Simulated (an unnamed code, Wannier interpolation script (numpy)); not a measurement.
# LaBi: Hall response under strain

Aim: follow the Hall conductivities of LaBi as the cell is strained.

Main program and level: unnamed code; PBEsol, plane waves, spinors with spin–orbit coupling; Wannier interpolation.

The database entry behind the starting cell differs from later determinations by our own check (about 0.2 % short), so it need not match the best structure at ambient conditions.

## (1) Starting point

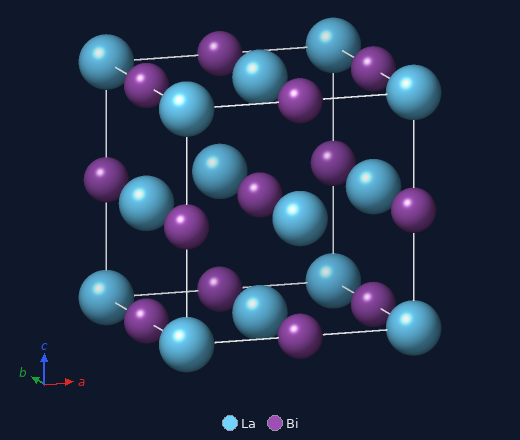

The cell as given, slightly off an axis (lanthanum blue, bismuth purple). This picture shows the conventional cell, with its axes. Some periodic images of atoms are drawn too.

The cell is taken from the Crystallography Open Database. 

## (2) Self-consistent run, the unnamed code

Without spin–orbit coupling the spin Hall conductivity of a non-magnetic crystal vanishes, so the run uses two-component states. It also sets the energy scale for the windows of the Wannier step. A path through the zone is solved too, as a test for the model.

File input.yaml:

```yaml
crystal:
  lattice:
    - [0.0, 3.2825, 3.2825]
    - [3.2825, 0.0, 3.2825]
    - [3.2825, 3.2825, 0.0]
  atoms:
    - { symbol: La, position: [0.0, 0.0, 0.0] }
    - { symbol: Bi, position: [0.5, 0.5, 0.5] }
kpoints:
  mp_grid: { grid: [6, 6, 6] }
  band_path:
    path:
      - [0.0, 0.0, 0.0]
      - [0.5, 0.0, 0.5]
      - [0.625, 0.25, 0.625]
      - [0.375, 0.375, 0.75]
      - [0.0, 0.0, 0.0]
      - [0.5, 0.5, 0.5]
    npoints: 15
scf:
  occupations: { method: fermi_dirac, width: 0.05 }
  n_extra_bands: 34
  max_iter: 120
hamiltonian:
  xc: pbesol
magnetization:
  noncollinear: true
  spin_orbit: true
output:
  write_bands: true
  eigenvalues: true
checkpoint:
  write: ck
```

Started as:

```sh
$ dft run input.yaml --threads 2 --pin off --max-ram 5120MiB --backend cpu --events-out ev --progress --plain --runs-dir out
```

Numbers of over 12 decimals in the logs are rounded to 6 here.

Log:

```text
scf.n_extra_bands = 34 over 26 filled bands (N_el = 26.0): the run solves 60 bands
Engine: dft, aarch64-unknown-linux-gnu
Pseudopotentials: kind: paw_fr
Pseudopotential: La, paw_fr, valence charge 11, recommended cutoff 420 eV (normal), La.paw#standard-fr
Pseudopotential: Bi, paw_fr, valence charge 15, recommended cutoff 420 eV (normal), Bi.paw#standard-fr
Functional definition: PBEsol
[...]
k-point 0: bands = [... 22 lower, 10.7894, 10.7894, 10.7894, 10.7894, 11.2919, 11.2919, 11.2919, 11.2919, ... 30 higher]
  k-point 1: bands = [... 22 lower, 9.6081, 9.6081, 10.0044, 10.0044, 11.3280, 11.3280, 11.5570, 11.5570, ... 30 higher]
  k-point 2: bands = [... 22 lower, 8.4991, 8.4991, 9.1342, 9.1342, 11.5295, 11.5295, 11.8542, 11.8542, ... 30 higher]
  k-point 15: bands = [... 22 lower, 8.8500, 8.8500, 9.1339, 9.1339, 11.1984, 11.1984, 11.8658, 11.8658, ... 30 higher]
[key lines of the parts left out:]
SCF converged after 8 iterations
Magnetization: |M| = 0.0000 μB,  M = (+0.0000, +0.0000, +0.0000) μB
Free energy (F): -18451.513173 eV
Fermi energy:    10.319836 eV
```

Run time: 25 s. Hardware: 2 threads of Arm Neoverse V2, shared host; peak memory 0.64 GiB.

Numbers from this step:

| Item | Value |
| --- | --- |
| Fermi energy | 10.32 eV |

The run, held to time reversal, converged; its Fermi energy lies at 10.32 eV on this program's zero.

## (3) The Wannier set

Hall sums need up to millions of k-points, far too many to solve directly. Wannier functions carry the Hamiltonian from a coarse mesh to any point. States in the frozen window are kept exactly on the mesh, and the wide outer window gives the s and p orbitals states to project on.

Trial orbitals: La 6s, La 6p, La 5d, La 4f, Bi 6s and Bi 6p (40 spinor functions). The windows are counted from the Fermi energy of the run before: outer to 23.1 eV above it, frozen to 3.0 eV.

input.yaml, the sections that differ from step 2:

```yaml
kpoints:
  mp_grid: { grid: [6, 6, 6] }
checkpoint:
  read: ck
output:
  wannier:
    kmesh: [4, 4, 4]
    projections:
      - { species: La, l: s, shell: 6 }
      - { species: La, l: p, shell: 6 }
      - { species: La, l: d, shell: 5 }
      - { species: La, l: f, shell: 4 }
      - { species: Bi, l: s, shell: 6 }
      - { species: Bi, l: p, shell: 6 }
    seedname: w
    disentanglement: { window: [-0.4, 33.41], frozen_window: [-0.4, 13.32] }
# crystal, scf, hamiltonian, magnetization: as in step 2
```

Log:

```text
La: projections on atomic orbitals take those of the free atom [Kr 4d10] 4f0 5s2 5p6 5d1 6s2, of charge +0.00 (hamiltonian.pseudopotentials.projection_atoms); the dataset's partial waves leave at most 8.5e-6 of an orbital's norm unspanned inside its sphere
[...]
k-point 0: bands = [... 22 lower, 10.7894, 10.7894, 10.7894, 10.7894, 11.2919, 11.2919, 11.2919, 11.2919, ... 30 higher]
  k-point 1: bands = [... 22 lower, 9.6081, 9.6081, 10.0044, 10.0044, 11.3280, 11.3280, 11.5570, 11.5570, ... 30 higher]
  k-point 2: bands = [... 22 lower, 8.4991, 8.4991, 9.1342, 9.1342, 11.5295, 11.5295, 11.8542, 11.8542, ... 30 higher]
  k-point 15: bands = [... 22 lower, 8.8500, 8.8500, 9.1339, 9.1339, 11.1984, 11.1984, 11.8658, 11.8658, ... 30 higher]
[key lines of the parts left out:]
SCF converged after 2 iterations
Magnetization: |M| = 0.0000 μB,  M = (+0.0000, +0.0000, +0.0000) μB
Free energy (F): -18451.513173 eV
Fermi energy:    10.319830 eV
```

It took 24 s on 2 threads; peak memory 0.76 GiB.

The run warns that some states missed the solver's threshold; the test on the path below shows whether that reached the model.

The run wrote the overlaps, projections and energies for the next step.

## (4) Sums over the zone

The spin Berry curvature peaks sharply where spin–orbit coupling splits states near the Fermi energy, so the sum is repeated on finer meshes, and a temperature smooths the occupation step.

A script picks the subspace from the projections, lowers the spread by a short descent, and takes spin and orbital operators from the orthonormalised projections. Pairs of states closer than 0.02 eV are damped in the spin and orbital sums (the key broadening serves the optics alone). Meshes are rounded to multiples of the Wannier mesh, and the results are averaged over the point group, which imposes its zeros and equalities. The tops of the windows are set anew from the energies on the Wannier mesh. 

File berry.in:

```
seed = w
model = projections
fermi_energy = 10.31984
temperature = 300
threads = 2
electrons = 8
meshes = 16 16 16  36 36 36  56 56 56
reduce_mesh = true
outer_window = -0.4 32.83
frozen_window = -0.4 13.32
subspace_iterations = 15
spread_steps = 150
start = atomic
broadening = 0.05
bands_file = bands.tsv
path = 0 0 0  0.5 0 0.5  0.625 0.25 0.625  0.375 0.375 0.75  0 0 0  0.5 0.5 0.5
check_window = 1.5
```

Started as:

```sh
$ python berry.py berry.in
```

Log:

```text
Wannier interpolation of Berry-phase quantities

 bands 92, functions 40, k-points 64 (4 4 4), neighbours 8
 states in the outer window: 62 to 72; frozen: 24 to 30
 subspace: Omega_I = 46.4029 A^2 after 15 iterations; least singular value of the projections 1.11e-01; spread descent 23 steps; share on the trial orbitals 0.9875
 total spread 78.4830 A^2
   n      centre (A)                     spread (A^2)
   1    0.0000    0.0000    0.0000     3.5462
   2    0.0000    0.0000    0.0000     3.5462
   3    0.0000    0.0000    0.0000     3.9780
   4    0.0000    0.0000    0.0000     3.9780
   5    0.0000    0.0000    0.0000     3.9780
   6    0.0000    0.0000    0.0000     3.9780
[...]
sums are averaged over 96 operations of the point group (48 with time reversal)
 Fermi level of the model for 8 electrons at 300 K: 10.3609 eV (+41 meV from the typed one)

 bands on the path within 1.5 eV of the Fermi level: miss against the run's own, r.m.s. 10.9 meV, largest 40 meV (1040 levels)
 model ready after 9 s

 anomalous Hall conductivity at the Fermi level (S/cm)
   mesh            T = 0: yz          zx          xy    |  T: yz          zx          xy       seconds   points summed
   16   16   16          0.0         0.0         0.0  |         0.0         0.0         0.0       7.0      4096
   36   36   36          0.0         0.0         0.0  |         0.0         0.0         0.0       4.0      2240
   56   56   56          0.0         0.0         0.0  |         0.0         0.0         0.0      11.3      6656
 mesh 16 16 16: spin Hall z:xy x:yz y:zx    -272.7    -272.7    -272.7; orbital     469.6     469.6     469.6; Nernst   0.000   0.000   0.000
 mesh 36 36 36: spin Hall z:xy x:yz y:zx    -273.0    -273.0    -273.0; orbital     457.8     457.8     457.8; Nernst   0.000   0.000   0.000
 mesh 56 56 56: spin Hall z:xy x:yz y:zx    -272.3    -272.3    -272.3; orbital     457.9     457.9     457.9; Nernst   0.000   0.000   0.000
 largest part removed by the averaging on the shifted mesh 16 16 16 (noise of model and mesh): ahc 0, shc 8, ohc 9

 at the Fermi level, T = 300 K: states below 8.000, density of states 0.586 /eV a cell
[...]
plasma energies xx yy zz (eV):    1.766    1.766    1.766
[...]
spin Hall conductivity ((hbar/e) S/cm); rows current, columns field
   x         0.0        0.0        0.0
             0.0        0.0     -272.3
             0.0      272.3        0.0
   y         0.0        0.0      272.3
             0.0        0.0        0.0
          -272.3        0.0        0.0
   z         0.0     -272.3        0.0
           272.3        0.0        0.0
             0.0        0.0        0.0
 orbital (atom-centred) Hall conductivity ((hbar/e) S/cm); rows current, columns field
   x         0.0        0.0        0.0
             0.0        0.0      457.9
             0.0     -457.9        0.0
   y         0.0        0.0     -457.9
             0.0        0.0        0.0
           457.9        0.0        0.0
   z         0.0      457.9        0.0
          -457.9        0.0        0.0
             0.0        0.0        0.0
[...]
done after 31 s
```

It took 31 s on 2 threads; peak memory 0.43 GiB.

Counting electrons on the dense mesh moves the Fermi energy by +41 meV from the typed one; the mesh and smearing of the self-consistent run and the miss of the model all enter. All sums of the script use the moved value.

The model follows the run's bands within 1.5 eV of the Fermi energy to 11 meV r.m.s. and 40 meV at worst, inside the 50 and 400 meV that were set as limits.

On the meshes from coarse to fine the spin Hall component z:xy at 300 K reads -273, -273 and -272 (hbar/e) S/cm. The last step changes it by under 1 %, so at the Fermi energy the sum has settled for this model.

T = 300 K, mesh [56, 56, 56]. Spin Hall conductivity, z:xy = x:yz = y:zx against shift of the Fermi energy, zero at the neutral filling:

```
shift of the Fermi energy (eV)  spin Hall conductivity, z:xy = x:yz = y:zx ((hbar/e) S/cm)
                         -1.50                                                         657
                         -1.25                                                         575
                         -1.00                                                         324
                         -0.75                                                        96.3
                         -0.50                                                        -171
                         -0.25                                                        -398
                          0.00                                                        -272
                          0.25                                                        -146
                          0.50                                                        -149
                          0.75                                                        -146
                          1.00                                                        -207
                          1.25                                                        -347
                          1.50                                                        -826
```

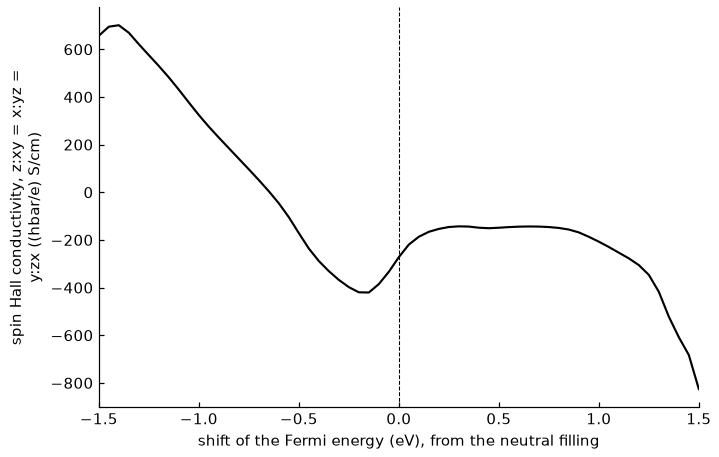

Spin Hall conductivity, z:xy = x:yz = y:zx, plotted against shift of the Fermi energy.

## (5) The state with spin–orbit coupling, the unnamed code

The cell is changed (axial strain -0.040, counted from the unstrained cell), and the chain is run anew.

The cell differs from the one that the last finished run ended in (a 4.642 → 4.599 Å, b 4.642 → 4.599 Å, c 4.642 → 4.738 Å, α 60.0 → 59.0°, β 60.0 → 59.0°, γ 60.0 → 62.0°).

input.yaml, the sections that differ from step 3:

```yaml
crystal:
  lattice:
    - [0.0, 3.35018753, 3.1512]
    - [3.35018753, 0.0, 3.1512]
    - [3.35018753, 3.35018753, 0.0]
  atoms:
    - { symbol: La, position: [0.0, 0.0, 0.0] }
    - { symbol: Bi, position: [0.5, 0.5, 0.5] }
kpoints:
  mp_grid: { grid: [6, 6, 6] }
  band_path:
    path:
      - [0.0, 0.0, 0.0]
      - [0.0, 0.5, 0.5]
      - [0.25, 0.75, 0.5]
      - [0.0, 0.5, 0.0]
      - [0.0, 0.0, 0.0]
      - [0.5, 0.5, 0.0]
    npoints: 15
output:
  write_bands: true
  eigenvalues: true
checkpoint:
  write: ck
# scf, hamiltonian, magnetization: as in step 3
```

Started as:

```sh
$ dft run input.yaml --threads 2 --pin off --max-ram 5120MiB --backend cpu --events-out ev --progress --plain --runs-dir out
```

Log:

```text
[...]
Crystal: 2 atoms, lattice volume = 70.737 Å³
Basis set: ecut = 420 eV, 1387 PW (Γ)
Bands: 60, of which v1, the nominal top of the filled ones, is band 26 counted from 1 (25 counted from 0)
Symmetry: 16 space group operations + 16 with time reversal
[...]
k-points: 30 of 216
Projection manifold: j_resolved (fully-relativistic pseudo-atomic orbitals)
[...]
k-point 0: bands = [... 22 lower, 10.7408, 10.7408, 10.8509, 10.8509, 11.1817, 11.1817, 11.2590, 11.2590, ... 30 higher]
  k-point 1: bands = [... 22 lower, 9.5952, 9.5952, 10.0134, 10.0134, 11.3192, 11.3192, 11.5230, 11.5230, ... 30 higher]
  k-point 2: bands = [... 22 lower, 8.4878, 8.4878, 9.1234, 9.1234, 11.5391, 11.5391, 11.8628, 11.8628, ... 30 higher]
  k-point 29: bands = [... 22 lower, 9.3996, 9.3996, 9.8325, 9.8325, 10.2171, 10.2171, 11.9289, 11.9289, ... 30 higher]
[key lines of the parts left out:]
SCF converged after 8 iterations
Magnetization: |M| = 0.0000 μB,  M = (+0.0000, +0.0000, +0.0000) μB
Free energy (F): -18451.447329 eV
Fermi energy:    10.363561 eV
```

The job ended after 28 s (2 threads; peak memory 0.65 GiB; 54 s of CPU time).

Numbers from this step:

| Property | Result |
| --- | --- |
| Fermi energy | 10.36 eV |

The run, held to time reversal, converged; its Fermi energy lies at 10.36 eV on this program's zero.

## (6) Overlaps and projections

The Wannier step is made anew for this run.

Trial orbitals: La 6s, La 6p, La 5d, La 4f, Bi 6s and Bi 6p (40 spinor functions). The windows are counted from the Fermi energy of the run before: outer to 23.1 eV above it, frozen to 3.0 eV.

input.yaml, the sections that differ from step 5:

```yaml
kpoints:
  mp_grid: { grid: [6, 6, 6] }
checkpoint:
  read: ck
output:
  wannier:
    kmesh: [4, 4, 4]
    projections:
      - { species: La, l: s, shell: 6 }
      - { species: La, l: p, shell: 6 }
      - { species: La, l: d, shell: 5 }
      - { species: La, l: f, shell: 4 }
      - { species: Bi, l: s, shell: 6 }
      - { species: Bi, l: p, shell: 6 }
    seedname: w
    disentanglement:
      window: [-0.41, 33.45]
      frozen_window: [-0.41, 13.36]
      conv_tol: 1.0e-07
      mix: 1.0
    minimise: true
    conv_tol: 1.0e-05
    max_iter: 1500
    write_tb: true
# crystal, scf, hamiltonian, magnetization: as in step 5
```

Log:

```text
[...]
Crystal: 2 atoms, lattice volume = 70.737 Å³
Basis set: ecut = 420 eV, 1387 PW (Γ)
Bands: 60, of which v1, the nominal top of the filled ones, is band 26 counted from 1 (25 counted from 0)
Symmetry: 16 space group operations + 16 with time reversal
[...]
k-points: 30 of 216
Projection manifold: j_resolved (fully-relativistic pseudo-atomic orbitals)
[...]
WARN: <dir> 278 periodic images of 272 elements of H(R) lie 4.88e-4 to 1.95e-3 Å beyond their element's nearest image, near the 9.77e-4 Å window within which an element is shared among its images; whether they share it moves the interpolated H(k) by 1.3e-2 eV (Frobenius norm, root mean square over the Brillouin zone); at the model's own mesh points H(k) does not change
[key lines of the parts left out:]
SCF converged after 3 iterations
Magnetization: |M| = 0.0000 μB,  M = (+0.0000, +0.0000, +0.0000) μB
Free energy (F): -18451.447329 eV
Fermi energy:    10.363535 eV
```

The job ended after 46 s (2 threads; peak memory 0.8 GiB).

Numbers from this step:

| Property | Result |
| --- | --- |
| gauge-invariant spread | 46.18 Å² |
| total spread | 56.89 Å² |
| line searches of the spread | 76 |
| subspace iterations | 39 |
| mean miss of frozen states between mesh points | 0.007268 eV |

The run warns that some states missed the solver's threshold; the test on the path below shows whether that reached the model.

## (7) Interpolation on dense meshes

The script again builds its own model from the overlaps and sums it.

File berry.in:

```
seed = w
model = projections
fermi_energy = 10.36356
temperature = 300
threads = 2
electrons = 8
meshes = 16 16 16  32 32 32  48 48 48
reduce_mesh = true
outer_window = -0.41 32.95
frozen_window = -0.41 13.36
subspace_iterations = 15
spread_steps = 150
start = atomic
l_leaves_out = 2  # p shells of the metals
broadening = 0.1
bands_file = bands.tsv
path = 0 0 0  -0 0.5 0.5  0.25 0.75 0.5  -0 0.5 0  0 0 0  0.5 0.5 0
check_window = 1.5
```

Started as:

```sh
$ python berry.py berry.in
```

Log:

```text
Wannier interpolation of Berry-phase quantities

 bands 92, functions 40, k-points 64 (4 4 4), neighbours 12
 states in the outer window: 62 to 72; frozen: 24 to 32
 subspace: Omega_I = 46.4346 A^2 after 15 iterations; least singular value of the projections 9.75e-02; spread descent 23 steps; share on the trial orbitals 0.9872
 total spread 78.5443 A^2
   n      centre (A)                     spread (A^2)
   1    0.0000    0.0000    0.0000     3.5756
   2    0.0000    0.0000    0.0000     3.5756
   3    0.0000    0.0000    0.0000     4.0271
   4    0.0000    0.0000    0.0000     4.0271
   5    0.0000    0.0000    0.0000     3.9492
   6    0.0000    0.0000    0.0000     3.9492
[...]
sums are averaged over 32 operations of the point group (16 with time reversal)
 Fermi level of the model for 8 electrons at 300 K: 10.3794 eV (+16 meV from the typed one)

 bands on the path within 1.5 eV of the Fermi level: miss against the run's own, r.m.s. 12.3 meV, largest 40 meV (996 levels)
 model ready after 12 s

 anomalous Hall conductivity at the Fermi level (S/cm)
   mesh            T = 0: yz          zx          xy    |  T: yz          zx          xy       seconds   points summed
   16   16   16          0.0         0.0         0.0  |         0.0         0.0         0.0       6.6      4096
   32   32   32          0.0         0.0         0.0  |         0.0         0.0         0.0       6.7      3776
   48   48   48          0.0         0.0         0.0  |         0.0         0.0         0.0      16.5     10432
 mesh 16 16 16: spin Hall z:xy x:yz y:zx    -132.6    -452.1    -437.4; orbital     403.2     884.2     705.2; Nernst   0.000   0.000   0.000
 mesh 32 32 32: spin Hall z:xy x:yz y:zx    -143.6    -437.9    -416.4; orbital     400.6     843.5     656.4; Nernst   0.000   0.000   0.000
 mesh 48 48 48: spin Hall z:xy x:yz y:zx    -139.2    -449.4    -432.1; orbital     401.3     868.8     686.9; Nernst   0.000   0.000   0.000
 largest part removed by the averaging on the shifted mesh 16 16 16 (noise of model and mesh): ahc 0, shc 6, ohc 40

 at the Fermi level, T = 300 K: states below 8.000, density of states 0.471 /eV a cell
[...]
plasma energies xx yy zz (eV):    1.782    1.782    1.731
[...]
spin Hall conductivity ((hbar/e) S/cm); rows current, columns field
   x         0.0        0.0        0.0
             0.0        0.0     -449.4
             0.0      432.1        0.0
   y         0.0        0.0      449.4
             0.0        0.0        0.0
          -432.1        0.0        0.0
   z         0.0     -139.2        0.0
           139.2        0.0        0.0
             0.0        0.0        0.0
 orbital (atom-centred) Hall conductivity ((hbar/e) S/cm); rows current, columns field
   x         0.0        0.0        0.0
             0.0        0.0      868.8
             0.0     -686.9        0.0
   y         0.0        0.0     -868.8
             0.0        0.0        0.0
           686.9        0.0        0.0
   z         0.0      401.3        0.0
          -401.3        0.0        0.0
             0.0        0.0        0.0
[...]
done after 42 s
```

Wall time 42 s (2 threads); peak memory 0.53 GiB; 75 s of CPU time.

The model follows the run's bands within 1.5 eV of the Fermi energy to 12 meV r.m.s. and 40 meV at worst, inside the 50 and 400 meV that were set as limits.

On the meshes from coarse to fine the spin Hall component z:xy at 300 K reads -133, -144 and -139 (hbar/e) S/cm. The last step changes it by about 3 %.

(Part 1 of 2 ends here.)

[Logs and program files are shortened in this print: banners, set-up blocks, solver, clock and traceback lines can be left out without a mark of their own.]

[Logs are printed without paths, hosts, clocks, repeated set-up lines and the standing remarks that a program may print on its own settings, such as how far it seeks lower states.]

[Hosts, paths, dates, database ids (printed as entryN), source tags and the programs' standing remarks are cut or masked in the printed files.]

[Where a cell is said to come from a database of computed structures, the database is the Materials Project.]

[Lattice constants of own cells that a recipe calls measured were typed without a cited source.]
